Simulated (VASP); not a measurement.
# Density of states of NbB₂

NbB₂ (space group P6/mmm, No. 191), with a = 3.075 Å and c = 3.272 Å. Calculated in VASP with the LDA functional (15 × 15 × 12 k-points). The cell was relaxed with LDA. Zero is the Fermi level.

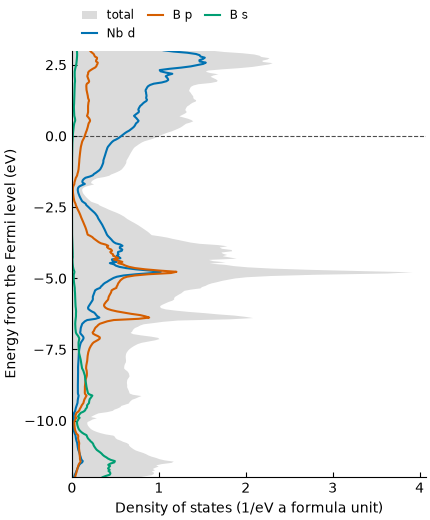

The density of states at the Fermi level is 0.99 per eV and formula unit; within 0.3 eV of it the states are mostly Nb d (about 55 %), then B p (15 %). That is more than the 0.53 that the 2 eV below average. Free of electron–phonon enhancement, the electronic heat capacity that goes with it has γ = 2.3 mJ/(mol K²). Shares are parts of the total, and like the curves by orbital they count only what lies inside spheres round the atoms.

The run (VASP, SCF and DOS, LDA, NbB2, 3 atoms, k-mesh 15×15×12, cutoff 420 eV) took 14 s on 2 MPI ranks of Intel Xeon 6975P-C (Granite Rapids), shared host.
